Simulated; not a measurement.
# Screening in WO3 (P6/mmm), part 2 of 2

Wanted: ε∞ of WO3 (P6/mmm) from perturbation theory, a sum over states and the RPA step of G0W0, with cost.

Linear response on LDA, plane waves, PAW. Known limits of the many-body steps: not at the basis limit; no spin-orbit coupling; coarse k mesh.

So far. Step 2 (Response to a homogeneous field): One over ε∞ averages 0.13, well under the quarter of exact exchange in PBE0, which by this rule of thumb may open the gap too far. Step 3 (Independent-particle spectrum): The sum gives ε∞ = 7.75 and 9.87 without local fields.

### Step 3. Independent-particle spectrum (continued)

Level of this step: independent-particle optics on LDA, plane waves, PAW.

The loss function has structure finer than the step of the table below, so its rows give means over 1 eV, whole bins alone (the curve runs from 0 to 25 eV). Peaks (eV: height): xx=yy 6.3: 0.907, 7.6: 0.597, 12.1: 0.628, 16.4: 0.681, 21.4: 1.05, 23.9: 1.16; zz 6.1: 2.12, 11.9: 0.847, 15.5: 0.734, 24.3: 1.01.

Independent particles, no local fields, Gaussian width 0.2 eV. Table of loss function by photon energy; means over each step:

```csv
photon energy (eV),xx=yy,zz
1,2.0e-4,0.00316
2,0.0314,0.0644
3,0.0365,0.114
4,0.0644,0.143
5,0.135,0.170
6,0.572,0.624
7,0.492,0.0927
8,0.301,0.171
9,0.224,0.285
10,0.225,0.471
11,0.365,0.615
12,0.581,0.713
13,0.536,0.597
14,0.494,0.440
15,0.594,0.596
16,0.630,0.658
17,0.587,0.544
18,0.485,0.522
19,0.491,0.404
20,0.589,0.479
21,0.839,0.694
22,0.905,0.919
23,0.947,0.790
24,1.06,0.917
```

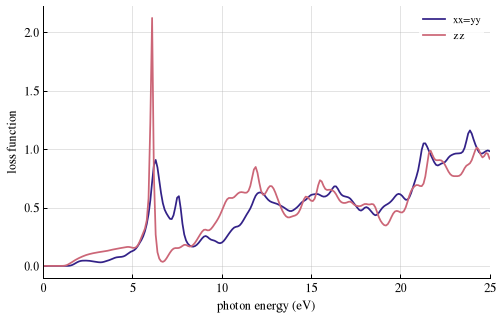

Loss function against photon energy.

### Step 4. RPA screening from the G0W0 run

G0W0 replaces the xc potential by the self-energy, built once from these orbitals. Only a window of levels is corrected, while the sums run over the empty bands that the input names.

This step: G0W0 on LDA, plane waves, PAW.

The input, input.yaml:

```yaml
crystal:
  lattice:
    - [7.298, 0.0, 0.0]
    - [-3.649, 6.3202533968, 0.0]
    - [0.0, 0.0, 3.899]
  atoms:
    - { symbol: W, position: [0.5, 0.0, 0.0] }
    - { symbol: W, position: [0.5, 0.5, 0.0] }
    - { symbol: W, position: [0.0, 0.5, 0.0] }
    - { symbol: O, position: [0.5, 0.0, 0.5] }
    - { symbol: O, position: [0.5, 0.5, 0.5] }
    - { symbol: O, position: [0.0, 0.5, 0.5] }
    - { symbol: O, position: [0.212, 0.424, 0.0] }
    - { symbol: O, position: [0.788, 0.212, 0.0] }
    - { symbol: O, position: [0.576, 0.788, 0.0] }
    - { symbol: O, position: [0.788, 0.576, 0.0] }
    - { symbol: O, position: [0.212, 0.788, 0.0] }
    - { symbol: O, position: [0.424, 0.212, 0.0] }
kpoints:
  mp_grid: { grid: [3, 3, 4] }
hamiltonian:
  xc: lda
scf:
  occupations: { method: fixed }
gw:
  n_empty_bands: 986
  ecut_chi: 180.0
  qp_bands: [v4, c4]
  qp_kpoints: band_edges
  screening: { model: contour_deformation }
```

Command:

```
$ dft run input.yaml --threads 3 --pin off --max-ram 92160MiB --backend cuda --events-out ev --progress --plain --runs-dir out --devices 1 --max-vram 13GiB
```

Numbers of over 12 decimals in the logs are rounded to 6 here.

Output:

```text
GPUs: using 1 of 1 available (devices: 1).
[...]
GPU FFT provider: cuFFT
GPU libraries: cuBLAS 13.8.2, cuFFT 12.4.0, cuSOLVER 12.3.4
Crystal: 12 atoms, lattice volume = 179.842 Å³
Basis set: ecut = 420 eV, 3493 PW (Γ)
Bands: 60, of which v1, the nominal top of the filled ones, is band 48 counted from 1 (47 counted from 0)
Symmetry: 24 space group operations
[...]
k-points: 9 of 36
[...]
0    52      6.9968   -17.4359    -4.3115   -22.4590  0.7224     7.7258     7.7084  root
[...]
8    49      7.0764   -16.4449    -4.5137   -21.6459  0.7243     7.7804     7.7637  root
     8    50      8.5815   -16.9779    -5.2093   -22.8567  0.6775     9.2727     9.2511  root
     8    51      8.5815   -16.9779    -5.2093   -22.8567  0.6775     9.2727     9.2511  root
     8    52      8.5980   -16.9806    -5.3774   -23.0672  0.6841     9.3317     9.3073  root
[key lines of the parts left out:]
SCF converged after 8 iterations
Free energy (F): -35389.489410 eV
Fermi energy:    4.634056 eV
```

Run time: 72 s. Hardware: 1 × NVIDIA H100 80GB HBM3 (shared by 6 runs) with 3 threads of AMD EPYC 7R13 (Zen 3), shared host; peak memory 3.2 GiB.

This step gave:

| Quantity | Value |
| --- | --- |
| bands summed | 1034 |
| RPA ε∞ on this mesh (eigenvalues) | 8.556, 8.556, 15.86 |
| plane waves in the screening matrix | 975 |
| G0W0 gap on the mesh | 1.274 eV |
| k of the valence top | 0, 0, -0.5 |
| k of the conduction bottom | 0, 0, 0 |
| starting gap on the mesh | 0.4886 eV |
| least direct G0W0 gap on the computed points | 2.184 eV |

The gap on the mesh goes from 0.49 eV to 1.27 eV, a correction of +0.79 eV. Between the two edge states, bare exchange in place of the xc potential would open the gap by 9.71 eV, and correlation takes back 8.92 eV.

Mean over the mesh in bins of 0.25 1/Å. Static inverse dielectric function, diagonal against length of q+G:

| length of q+G (Å⁻¹) | static inverse dielectric function, diagonal |
| --- | --- |
| 0.33 | 0.195 |
| 0.99 | 0.415 |
| 1.74 | 0.633 |
| 2.51 | 0.768 |
| 3.25 | 0.848 |
| 3.75 | 0.882 |
| 4.50 | 0.918 |
| 5.25 | 0.944 |
| 6.00 | 0.964 |
| 6.75 | 0.978 |

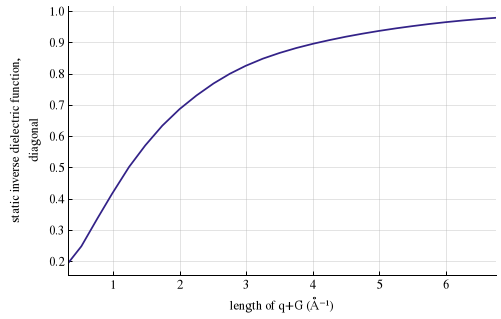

Static inverse dielectric function, diagonal against length of q+G.

### Step 5. The values together

Times are wall times on 1 × NVIDIA H100 80GB HBM3 (shared by 6 runs) with 3 threads of AMD EPYC 7R13 (Zen 3), shared host, good to a factor of about two.

```csv
method,mesh,"ε∞, low",middle,high,mean,time
perturbation theory (local fields and xc kernel),6×6×6 (response on 1600 points),7.37,7.37,9.56,8.10,2 min
sum over states (no local fields),6×6×6,7.75,7.75,9.87,8.46,2.2 min
"RPA with local fields, on the GW mesh",3×3×4,8.56,8.56,15.86,10.99,72 s
```

### Step 6. Summary of results

```json
{
  "perturbation theory (local fields and xc kernel)": "7.37, 7.37, 9.56",
  "sum over states (no local fields)": "7.75, 7.75, 9.87",
  "RPA with local fields, on the GW mesh": "8.56, 8.56, 15.86"
}
```

Mean Born effective charge: W1 12.26, O4 -4.34, O7 -3.96 e. The most distinct maxima of the ε₂ (xx=yy) lie at 3.8 and 10.2 eV, the highest at 3.8 eV. Distinct peaks of the loss function (xx=yy) stand at 6.3, 12.1, 16.4, 21.4 and 23.9 eV; the one at 23.9 eV is strongest. The sum without local fields gives 8.46 in the mean against 8.10 by perturbation theory; local fields lower ε∞ and the xc kernel gives part of it back, though the sum also carries the error of its own mesh. The RPA values on the 3×3×4 mesh average 1.36 times those of perturbation theory (means 10.99 and 8.10, which can hide unlike anisotropies). Without the xc kernel RPA should lie a little lower; it lies higher here. Perturbation theory sums its response on a denser mesh of its own, so the coarser sum of the GW run is the likely cause. LDA usually puts the gap too low, which tends to raise ε∞. Ions are clamped, so the lattice part of the static constant is not in these numbers.

[Paths, hosts, dates, memory and timing lines, banners, echoed tables and standing remarks are left out of the program output.]

[Logs are printed without paths, hosts, clocks, repeated set-up lines and the standing remarks that a program may print on its own settings, such as how far it seeks lower states.]

[Runs of the session that timed out or met a known fault of the program may be left out.]

[Cells called generated may have been cut or substituted from an entry of the Crystallography Open Database or the Materials Project.]

[Hosts, paths, dates, database ids (printed as entryN), source tags and the programs' standing remarks are cut or masked in the printed files.]
